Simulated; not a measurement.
# GaN (P6_3mc): the host for defect calculations, part 2 of 3

Aim: the runs on the perfect crystal GaN (P6_3mc) that a defect calculation needs first.

Plane-wave PAW DFT, r2SCAN; relaxation of the host's cell and atoms; PAW set soft_1 (the session's first sound run).

So far. Step 3 (Dielectric tensors of the host): The principal values of the electronic dielectric tensor are 5.83, 5.83 and 6.02. The principal values of the static dielectric tensor are 10.10, 10.10 and 11.19.

**4. Defect free supercell relaxed in its symmetry**

This step: plane-wave PAW DFT, r2SCAN; relaxation of the defect-free supercell in its symmetry; PAW set soft_1.

System of this step: GaN (P6_3mc). The cell holds 72 atoms: 36 Ga and 36 N. Cell: a = 9.550 Å, b = 9.550 Å, c = 10.368 Å, α = 90.0°, β = 90.0°, γ = 120.0°.

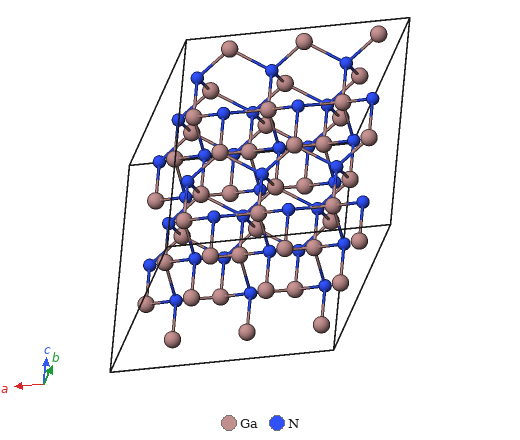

The cell of this step (gallium pink, nitrogen blue). Some periodic images of atoms are drawn too.

pristine.symmetric/input.yaml

```yaml
crystal:
  lattice:
    - [9.5498178172, 0.0, 0.0]
    - [-4.7749089086, 8.2703848312, 0.0]
    - [0.0, 0.0, 10.3676634614]
  atoms:
    - { symbol: Ga, position: [0.2222222222, 0.1111111111, 0.2495531182] }
    - { symbol: Ga, position: [0.1111111111, 0.2222222222, 0.4995531182] }
    - { symbol: "N", position: [0.2222222222, 0.1111111111, 0.4379468818] }
    - { symbol: "N", position: [0.1111111111, 0.2222222222, 0.1879468818] }
    - { symbol: Ga, position: [0.2222222222, 0.1111111111, 0.7495531182] }
    - { symbol: Ga, position: [0.1111111111, 0.2222222222, 0.9995531182] }
    - { symbol: "N", position: [0.2222222222, 0.1111111111, 0.9379468818] }
    - { symbol: "N", position: [0.1111111111, 0.2222222222, 0.6879468818] }
    - { symbol: Ga, position: [0.2222222222, 0.4444444444, 0.2495531182] }
    - { symbol: Ga, position: [0.1111111111, 0.5555555556, 0.4995531182] }
    - { symbol: "N", position: [0.2222222222, 0.4444444444, 0.4379468818] }
    - { symbol: "N", position: [0.1111111111, 0.5555555556, 0.1879468818] }
    - { symbol: Ga, position: [0.2222222222, 0.4444444444, 0.7495531182] }
    - { symbol: Ga, position: [0.1111111111, 0.5555555556, 0.9995531182] }
    - { symbol: "N", position: [0.2222222222, 0.4444444444, 0.9379468818] }
    - { symbol: "N", position: [0.1111111111, 0.5555555556, 0.6879468818] }
    - { symbol: Ga, position: [0.2222222222, 0.7777777778, 0.2495531182] }
    - { symbol: Ga, position: [0.1111111111, 0.8888888889, 0.4995531182] }
    - { symbol: "N", position: [0.2222222222, 0.7777777778, 0.4379468818] }
    - { symbol: "N", position: [0.1111111111, 0.8888888889, 0.1879468818] }
    - { symbol: Ga, position: [0.2222222222, 0.7777777778, 0.7495531182] }
    - { symbol: Ga, position: [0.1111111111, 0.8888888889, 0.9995531182] }
    - { symbol: "N", position: [0.2222222222, 0.7777777778, 0.9379468818] }
    - { symbol: "N", position: [0.1111111111, 0.8888888889, 0.6879468818] }
    - { symbol: Ga, position: [0.5555555556, 0.1111111111, 0.2495531182] }
    - { symbol: Ga, position: [0.4444444444, 0.2222222222, 0.4995531182] }
    - { symbol: "N", position: [0.5555555556, 0.1111111111, 0.4379468818] }
    - { symbol: "N", position: [0.4444444444, 0.2222222222, 0.1879468818] }
    - { symbol: Ga, position: [0.5555555556, 0.1111111111, 0.7495531182] }
    - { symbol: Ga, position: [0.4444444444, 0.2222222222, 0.9995531182] }
    - { symbol: "N", position: [0.5555555556, 0.1111111111, 0.9379468818] }
    - { symbol: "N", position: [0.4444444444, 0.2222222222, 0.6879468818] }
    - { symbol: Ga, position: [0.5555555556, 0.4444444444, 0.2495531182] }
    - { symbol: Ga, position: [0.4444444444, 0.5555555556, 0.4995531182] }
    - { symbol: "N", position: [0.5555555556, 0.4444444444, 0.4379468818] }
    - { symbol: "N", position: [0.4444444444, 0.5555555556, 0.1879468818] }
    - { symbol: Ga, position: [0.5555555556, 0.4444444444, 0.7495531182] }
    - { symbol: Ga, position: [0.4444444444, 0.5555555556, 0.9995531182] }
    - { symbol: "N", position: [0.5555555556, 0.4444444444, 0.9379468818] }
    - { symbol: "N", position: [0.4444444444, 0.5555555556, 0.6879468818] }
    - { symbol: Ga, position: [0.5555555556, 0.7777777778, 0.2495531182] }
    - { symbol: Ga, position: [0.4444444444, 0.8888888889, 0.4995531182] }
    - { symbol: "N", position: [0.5555555556, 0.7777777778, 0.4379468818] }
    - { symbol: "N", position: [0.4444444444, 0.8888888889, 0.1879468818] }
    - { symbol: Ga, position: [0.5555555556, 0.7777777778, 0.7495531182] }
    - { symbol: Ga, position: [0.4444444444, 0.8888888889, 0.9995531182] }
    - { symbol: "N", position: [0.5555555556, 0.7777777778, 0.9379468818] }
    - { symbol: "N", position: [0.4444444444, 0.8888888889, 0.6879468818] }
    - { symbol: Ga, position: [0.8888888889, 0.1111111111, 0.2495531182] }
    - { symbol: Ga, position: [0.7777777778, 0.2222222222, 0.4995531182] }
    - { symbol: "N", position: [0.8888888889, 0.1111111111, 0.4379468818] }
    - { symbol: "N", position: [0.7777777778, 0.2222222222, 0.1879468818] }
    - { symbol: Ga, position: [0.8888888889, 0.1111111111, 0.7495531182] }
    - { symbol: Ga, position: [0.7777777778, 0.2222222222, 0.9995531182] }
    - { symbol: "N", position: [0.8888888889, 0.1111111111, 0.9379468818] }
    - { symbol: "N", position: [0.7777777778, 0.2222222222, 0.6879468818] }
    - { symbol: Ga, position: [0.8888888889, 0.4444444444, 0.2495531182] }
    - { symbol: Ga, position: [0.7777777778, 0.5555555556, 0.4995531182] }
    - { symbol: "N", position: [0.8888888889, 0.4444444444, 0.4379468818] }
    - { symbol: "N", position: [0.7777777778, 0.5555555556, 0.1879468818] }
    - { symbol: Ga, position: [0.8888888889, 0.4444444444, 0.7495531182] }
    - { symbol: Ga, position: [0.7777777778, 0.5555555556, 0.9995531182] }
    - { symbol: "N", position: [0.8888888889, 0.4444444444, 0.9379468818] }
    - { symbol: "N", position: [0.7777777778, 0.5555555556, 0.6879468818] }
    - { symbol: Ga, position: [0.8888888889, 0.7777777778, 0.2495531182] }
    - { symbol: Ga, position: [0.7777777778, 0.8888888889, 0.4995531182] }
    - { symbol: "N", position: [0.8888888889, 0.7777777778, 0.4379468818] }
    - { symbol: "N", position: [0.7777777778, 0.8888888889, 0.1879468818] }
    - { symbol: Ga, position: [0.8888888889, 0.7777777778, 0.7495531182] }
    - { symbol: Ga, position: [0.7777777778, 0.8888888889, 0.9995531182] }
    - { symbol: "N", position: [0.8888888889, 0.7777777778, 0.9379468818] }
    - { symbol: "N", position: [0.7777777778, 0.8888888889, 0.6879468818] }
basis:
  ecutwfc: 500
  xc_grid: 2
hamiltonian:
  xc: r2scan
  pseudopotentials: { kind: paw, paw: { folder: soft_1 } }
kpoints:
  mp_grid: { grid: [1, 1, 1] }
scf:
  occupations: { method: fermi_dirac, width: 0.01 }
  max_iter: 100
  lower_state_search: "off"
output:
  forces: true
relax:
  f_tol: 0.015
  max_steps: 60
  escape_saddle: false
checkpoint:
  write: "../pristine.symmetric.run"
  compress: false
  write_wavefunctions: false
  write_every: 100000
```

Started as:

```bash
dft run input.yaml --threads 32 --pin off --max-ram 84787MiB --backend cuda --events-out ev --progress --plain --runs-dir out --max-vram 78GiB
```

Numbers of over 12 decimals in the logs are rounded to 6 here.

Output:

```text
[...]
device memory: the entry about to start is reckoned to put 3.9 GiB on a device that reports 163.9 GiB free (of which the cap on the GPU budget leaves the run 78.0 GiB)
GPU FFT provider: cuFFT
GPU libraries: cuBLAS 13.8.1, cuFFT 12.4.0, cuSOLVER 12.3.2
GPU matrix products: emulated (plane waves: as basis.precision tells), large ones in fixed point in workspaces of 1.00 GiB
Crystal: 72 atoms, lattice volume = 818.845 Å³
Basis set: ecut = 500 eV, 20899 PW (Γ), exchange–correlation on 144×144×160 points (8 copies of the dense FFT grid, shifted against one another)
Bands: 396, of which v1, the nominal top of the filled ones, is band 324 counted from 1 (323 counted from 0)
Symmetry: 216 space group operations
[...]
k-points: 1
[...]
GPU buffer pool allocated for 414720 grid points (all kernels)
GPU transforms: local potential: pruned to the plane-wave sphere, on 72×72×75; band sums: pruned to the plane-wave sphere, on 72×72×80
[...]
SCF iter   1: F=-150310.483914 eV  HF=-150363.777484 eV  |Δ(HF+E_count)|=         —  Δρ=1.19e-1  dr2=9.52e1  dr2_τ=1.11e1  Hψ=1270
[...]
SCF iter   3: F=-150344.687752 eV  HF=-150344.939702 eV  |Δ(HF+E_count)|=    1.48e0  Δρ=1.83e-2  dr2=2.06e0  dr2_τ=1.35e-1  Hψ=336
automatic band count: iteration 3 solves 375 bands in place of 396: the levels show a gap, and the empty bands left out lie too high to hold charge; the band table lists the bands solved (type scf.n_extra_bands for more)
SCF iter   4: F=-150344.882125 eV  HF=-150344.857988 eV  |Δ(HF+E_count)|=   8.17e-2  Δρ=3.39e-3  dr2=6.76e-2  dr2_τ=3.21e-3  Hψ=660
[...]
SCF iter   8: F=-150344.893507 eV  HF=-150344.893506 eV  |Δ(HF+E_count)|=   3.50e-5  Δρ=1.96e-5  dr2=3.16e-6  dr2_τ=8.25e-8  Hψ=1352
SCF 1 converged in 8 iterations: F = -150344.893507 eV  dr2 = 3.16e-6
[...]
relax step   1: F+E_penalty+E_count = -150344.89350704 eV  Δ(F+E_penalty+E_count) = +0.000e0 eV  max|allowed force component| = 1.639e-2 eV/Å  Δτ_max = 0.0000 Å  (8 SCF iters, dr2 threshold 5.63e-6 eV, accepted)
[...]
SCF iter   4: F=-150344.893715 eV  HF=-150344.893715 eV  |Δ(HF+E_count)|=   1.67e-7  Δρ=2.16e-6  dr2=3.38e-8  dr2_τ=1.71e-9  Hψ=1307
SCF 2 converged in 4 iterations: F = -150344.893715 eV  dr2 = 3.38e-8
relax step   2: F+E_penalty+E_count = -150344.89371511 eV  Δ(F+E_penalty+E_count) = -2.081e-4 eV  max|allowed force component| = 1.150e-2 eV/Å  Δτ_max = 0.0002 Å  (4 SCF iters, accepted)
[...]
SCF iter   2: F=-150344.893715 eV  HF=-150344.893715 eV  |Δ(HF+E_count)|=   1.05e-9  Δρ=1.36e-6  dr2=1.35e-8  dr2_τ=2.71e-10  Hψ=1045
SCF 3 converged in 2 iterations: F = -150344.893715 eV  dr2 = 1.35e-8
SCF converged after 2 iterations
Free energy (F): -150344.893715 eV
[...]
Internal energy: -150344.893715 eV  (E = F + TS)
E sigma→0 (E₀):  -150344.893715 eV
Fermi energy:    10.709104 eV
[...]
--- Forces (eV/Å), atoms counted from 1 ---
  atom   1  Ga    -0.00000000    -0.00000000     0.01176025
  atom   2  Ga    -0.00000000     0.00000000     0.01176025
  atom   3  N     -0.00000000     0.00000000    -0.01125823
  atom   4  N      0.00000000     0.00000000    -0.01125823
  atom   5  Ga    -0.00000000     0.00000000     0.01176025
  atom   6  Ga    -0.00000000     0.00000000     0.01176025
  [... 66 more lines of this table ...]
  max |Σ_I F_I| component: 1.81e-2 eV/Å
--- Relaxed structure (2 steps of the walk, 2 accepted, 0 SCFs on fresh bases) ---
  F+E_penalty+E_count = -150344.89371511 eV   max|allowed force component| = 1.150e-2 eV/Å
  atoms:
    - { symbol: Ga, position: [0.222222, 0.111111, 0.249573] }
    - { symbol: Ga, position: [0.111111, 0.222222, 0.499573] }
    - { symbol: N, position: [0.222222, 0.111111, 0.437927] }
    - { symbol: N, position: [0.111111, 0.222222, 0.187927] }
    - { symbol: Ga, position: [0.222222, 0.111111, 0.749573] }
    - { symbol: Ga, position: [0.111111, 0.222222, 0.999573] }
  [... 66 more lines of this table ...]
```

Elapsed: 2.5 s, on 1 × NVIDIA GB200 with 32 threads of Arm Neoverse V2, shared host; peak memory 1.3 GiB; 6.7 s of CPU time.

Hardly anything moved in the relaxation; the energy changed by under 0.2 meV an atom.

**5. Defect free supercell relaxed from displaced atoms**

This step: plane-wave PAW DFT, r2SCAN; relaxation of the defect-free supercell from random displacements, a test of the host's stability; PAW set soft_1.

pristine.rattled/input.yaml, as its differences from pristine.symmetric/input.yaml of step 4:

```diff
@@ -94,6 +94,6 @@
   f_tol: 0.015
-  max_steps: 60
-  escape_saddle: false
+  max_steps: 120
+  random_displacement: { amplitude: 0.06, seed: 3600 }
 checkpoint:
-  write: "../pristine.symmetric.run"
+  write: "../pristine.rattled.run"
   compress: false
```

Output:

```text
[...]
Crystal: 72 atoms, lattice volume = 818.845 Å³
Basis set: ecut = 500 eV, 20899 PW (Γ), exchange–correlation on 144×144×160 points (8 copies of the dense FFT grid, shifted against one another)
Bands: 396, of which v1, the nominal top of the filled ones, is band 324 counted from 1 (323 counted from 0)
Symmetry: 1 space group operations
k-points: 1
[...]
SCF iter   1: F=-150307.378540 eV  HF=-150361.661956 eV  |Δ(HF+E_count)|=         —  Δρ=1.20e-1  dr2=9.63e1  dr2_τ=1.13e1  Hψ=1281
[...]
SCF iter   3: F=-150342.308255 eV  HF=-150342.555773 eV  |Δ(HF+E_count)|=    1.50e0  Δρ=1.84e-2  dr2=2.07e0  dr2_τ=1.35e-1  Hψ=336
[...]
SCF 1 converged in 9 iterations: F = -150342.508287 eV  dr2 = 1.76e-6
[...]
relax step   1: F+E_penalty+E_count = -150342.50828722 eV  Δ(F+E_penalty+E_count) = +0.000e0 eV  max|allowed force component| = 1.998e0 eV/Å  Δτ_max = 0.0000 Å  (9 SCF iters, dr2 threshold 5.63e-6 eV, accepted)
[...]
relax step   2: F+E_penalty+E_count = -150344.23528653 eV  Δ(F+E_penalty+E_count) = -1.727e0 eV  max|allowed force component| = 1.024e0 eV/Å  Δτ_max = 0.0592 Å  (6 SCF iters, dr2 threshold 1.00e-4 eV, accepted)
relax step   3: F+E_penalty+E_count = -150344.89377722 eV  Δ(F+E_penalty+E_count) = -6.585e-1 eV  max|allowed force component| = 1.849e-2 eV/Å  Δτ_max = 0.0557 Å  (6 SCF iters, dr2 threshold 6.55e-5 eV, accepted)
relax step   4: F+E_penalty+E_count = -150344.89378858 eV  Δ(F+E_penalty+E_count) = -1.136e-5 eV  max|allowed force component| = 1.830e-2 eV/Å  Δτ_max = 0.0000 Å  (4 SCF iters, accepted)
[...]
SCF iter   2: F=-150344.891592 eV  HF=-150344.891597 eV  |Δ(HF+E_count)|=   1.20e-4  Δρ=1.17e-4  dr2=3.66e-5  dr2_τ=5.19e-7  Hψ=745
[...]
SCF iter   5: F=-150344.893943 eV  HF=-150344.893944 eV  |Δ(HF+E_count)|=   4.13e-8  Δρ=2.69e-6  dr2=6.27e-8  dr2_τ=1.98e-9  Hψ=1352
SCF 5 converged in 5 iterations: F = -150344.893943 eV  dr2 = 6.27e-8
[...]
relax step   5: F+E_penalty+E_count = -150344.89394349 eV  Δ(F+E_penalty+E_count) = -1.549e-4 eV  max|allowed force component| = 2.626e-4 eV/Å  Δτ_max = 0.0013 Å  (5 SCF iters, accepted)
[...]
SCF iter   1: F=-150344.893943 eV  HF=-150344.893943 eV  |Δ(HF+E_count)|=         —  Δρ=2.69e-6  dr2=6.27e-8  dr2_τ=1.98e-9  Hψ=1563
[...]
SCF iter   2: F=-150344.893944 eV  HF=-150344.893943 eV  |Δ(HF+E_count)|=   1.51e-9  Δρ=1.66e-6  dr2=2.52e-8  dr2_τ=4.65e-10  Hψ=1047
SCF 6 converged in 2 iterations: F = -150344.893944 eV  dr2 = 2.52e-8
[...]
SCF converged after 2 iterations
Free energy (F): -150344.893944 eV
[...]
Internal energy: -150344.893944 eV  (E = F + TS)
E sigma→0 (E₀):  -150344.893944 eV
Fermi energy:    10.709477 eV
[...]
--- Forces (eV/Å), atoms counted from 1 ---
  atom   1  Ga    -0.00006266     0.00003009     0.00029466
  atom   2  Ga    -0.00016276    -0.00003584     0.00022215
  atom   3  N     -0.00003667    -0.00001633     0.00015321
  atom   4  N      0.00005224    -0.00008865     0.00035882
  atom   5  Ga    -0.00009175     0.00005165     0.00028004
  atom   6  Ga    -0.00011913    -0.00008052     0.00037360
  [... 66 more lines of this table ...]
  max |Σ_I F_I| component: 1.95e-2 eV/Å
--- Relaxed structure (5 steps of the walk, 5 accepted, 0 SCFs on fresh bases) ---
  F+E_penalty+E_count = -150344.89394349 eV   max|allowed force component| = 2.626e-4 eV/Å
  atoms:
    - { symbol: Ga, position: [0.222405, 0.110872, 0.249767] }
    - { symbol: Ga, position: [0.111296, 0.221983, 0.499768] }
    - { symbol: N, position: [0.222405, 0.110872, 0.438029] }
    - { symbol: N, position: [0.111296, 0.221985, 0.188027] }
    - { symbol: Ga, position: [0.222405, 0.110870, 0.749767] }
    - { symbol: Ga, position: [0.111298, 0.221987, 0.999765] }
  [... 66 more lines of this table ...]
```

Run time: 4.2 s. Hardware: 1 × NVIDIA GB200 with 32 threads; peak memory 1.3 GiB.

The steps of the relaxation:

```tsv
step	energy less that of the first step (eV)	largest force component (eV/Å)
1	0.0000	1.9980
2	-1.7270	1.0236
3	-2.3855	0.0185
4	-2.3855	0.0183
5	-2.3857	0.0003
```

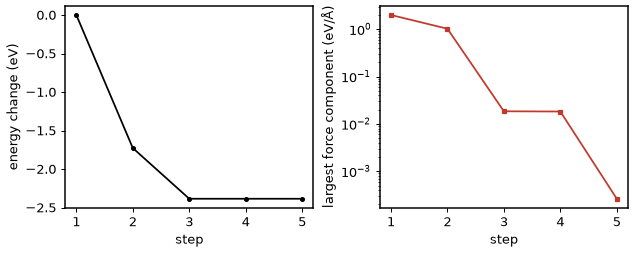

Energy and largest force along the relaxation.

The relaxation ends 33 meV an atom lower than the displaced start, with a largest force component of 2.6e-4 eV/Å.

**6. Host on a dense mesh**

This step: plane-wave PAW DFT, r2SCAN; single point of the defect-free host, a test of the k-point sampling; PAW set soft_1.

System of this step: GaN (P6_3mc). It takes space group P6_3mc (No. 186, hexagonal). Conventional cell: a = 3.183 Å, b = 3.183 Å, c = 5.184 Å, α = 90.00°, β = 90.00°, γ = 120.00°. Nearest to Ga lie 4 N at 1.95 Å. Nearest to N lie 4 Ga at 1.95 Å. Farther neighbours and most contacts between anions are not listed.

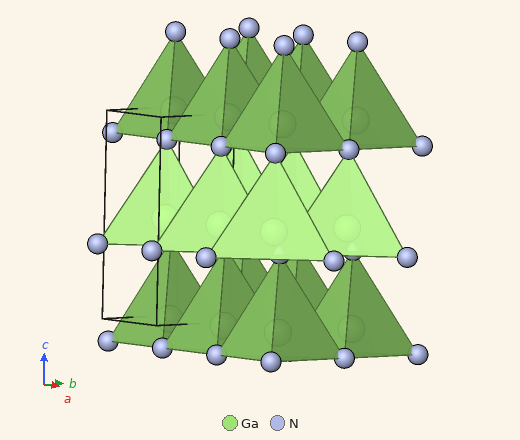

The cell of this step (gallium green, nitrogen light blue). 3×2×1 cells are drawn. Some periodic images of atoms are drawn too.

dense/input.yaml

```yaml
crystal:
  lattice:
    - [3.1832726057, 0.0, 0.0]
    - [-1.5916363029, 2.7567949437, 0.0]
    - [0.0, 0.0, 5.1838317307]
  atoms:
    - { symbol: Ga, position: [0.6666666667, 0.3333333333, 0.4991062363] }
    - { symbol: Ga, position: [0.3333333333, 0.6666666667, 0.9991062363] }
    - { symbol: "N", position: [0.6666666667, 0.3333333333, 0.8758937637] }
    - { symbol: "N", position: [0.3333333333, 0.6666666667, 0.3758937637] }
basis:
  ecutwfc: 500
  xc_grid: 2
hamiltonian:
  xc: r2scan
  pseudopotentials: { kind: paw, paw: { folder: soft_1 } }
kpoints:
  mp_grid: { grid: [10, 10, 6] }
scf:
  occupations: { method: fermi_dirac, width: 0.01 }
  max_iter: 100
  lower_state_search: "off"
checkpoint:
  write: "../dense.run"
  compress: false
  write_wavefunctions: false
  write_every: 100000
```

Output:

```text
[...]
GPU FFT provider: cuFFT
GPU libraries: cuBLAS 13.8.1, cuFFT 12.4.0, cuSOLVER 12.3.2
[...]
Crystal: 4 atoms, lattice volume = 45.491 Å³
Basis set: ecut = 500 eV, 1129 PW (Γ), exchange–correlation on 48×48×80 points (8 copies of the dense FFT grid, shifted against one another)
Bands: 22, of which v1, the nominal top of the filled ones, is band 18 counted from 1 (17 counted from 0)
Symmetry: 12 space group operations
[...]
k-points: 56 of 600 (time reversal used)
[...]
GPU buffer pool allocated for 23040 grid points (all kernels)
GPU transforms: local potential and band sums: pruned to the plane-wave sphere, on 24×24×40
[...]
SCF iter   1: F=-8351.002026 eV  HF=-8353.742503 eV  |Δ(HF+E_count)|=         —  Δρ=1.16e-1  dr2=4.96e0  dr2_τ=5.78e-1  Hψ=5135
[...]
SCF iter   9: F=-8352.780591 eV  HF=-8352.780591 eV  |Δ(HF+E_count)|=   5.95e-8  Δρ=5.59e-6  dr2=1.19e-8  dr2_τ=2.03e-10  Hψ=2530
SCF 1 converged in 9 iterations: F = -8352.780591 eV  dr2 = 1.19e-8
[...]
SCF converged after 9 iterations
Free energy (F): -8352.780591 eV
[...]
Internal energy: -8352.780591 eV  (E = F + TS)
E sigma→0 (E₀):  -8352.780591 eV
Fermi energy:    10.649773 eV
[...]
```

It took 1.2 s on 1 × NVIDIA GB200 with 32 threads; peak memory 1 GiB; 2.9 s of CPU time.

**7. Defect free supercell at the zone centre**

System of this step: GaN (P6_3mc). The cell holds 72 atoms: 36 Ga and 36 N. Its edges and angles: a = 9.550 Å, b = 9.550 Å, c = 10.368 Å, α = 90.0°, β = 90.0°, γ = 120.0°.

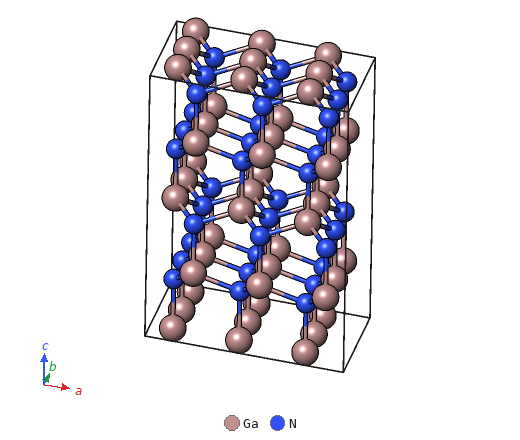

The cell of this step (gallium pink, nitrogen blue). Some periodic images of atoms are drawn too.

pristine.sampling_gamma/input.yaml, as its differences from pristine.rattled/input.yaml of step 5:

```diff
@@ -90,10 +90,4 @@
   lower_state_search: "off"
-output:
-  forces: true
-relax:
-  f_tol: 0.015
-  max_steps: 120
-  random_displacement: { amplitude: 0.06, seed: 3600 }
 checkpoint:
-  write: "../pristine.rattled.run"
+  write: "../pristine.sampling_gamma.run"
   compress: false
```

Output:

```text
[...]
GPU FFT provider: cuFFT
GPU libraries: cuBLAS 13.8.1, cuFFT 12.4.0, cuSOLVER 12.3.2
[...]
Crystal: 72 atoms, lattice volume = 818.845 Å³
Basis set: ecut = 500 eV, 20899 PW (Γ), exchange–correlation on 144×144×160 points (8 copies of the dense FFT grid, shifted against one another)
Bands: 396, of which v1, the nominal top of the filled ones, is band 324 counted from 1 (323 counted from 0)
Symmetry: 216 space group operations
[...]
k-points: 1
[...]
GPU buffer pool allocated for 414720 grid points (all kernels)
[...]
SCF iter   1: F=-150310.483929 eV  HF=-150363.777484 eV  |Δ(HF+E_count)|=         —  Δρ=1.19e-1  dr2=9.52e1  dr2_τ=1.11e1  Hψ=1270
[...]
SCF iter  10: F=-150344.893507 eV  HF=-150344.893507 eV  |Δ(HF+E_count)|=   6.98e-8  Δρ=6.96e-7  dr2=3.77e-9  dr2_τ=1.96e-10  Hψ=707
SCF 1 converged in 10 iterations: F = -150344.893507 eV  dr2 = 3.77e-9
[...]
SCF converged after 10 iterations
Free energy (F): -150344.893507 eV
[...]
Internal energy: -150344.893507 eV  (E = F + TS)
E sigma→0 (E₀):  -150344.893507 eV
Fermi energy:    10.708950 eV
[...]
```

Wall time 1.5 s (1 × NVIDIA GB200 with 32 threads); peak memory 1.2 GiB.

(Continued in part 3 of 3.)

[Logs are printed without paths, hosts, clocks, repeated set-up lines and the standing remarks that a program may print on its own settings, such as how far it seeks lower states.]

[Hosts, paths, dates, database ids (printed as entryN), source tags and the programs' standing remarks are cut or masked in the printed files.]

[Runs of the host that timed out are not shown.]

[For some hosts the program warned that the k-mesh of the response run may be too coarse for force constants and the static dielectric constant; such warnings are not always shown.]

[The program warned that the k-mesh of a response run behind this text may be too coarse: force constants, and the static dielectric constant and all else formed from them, are not shown converged.]
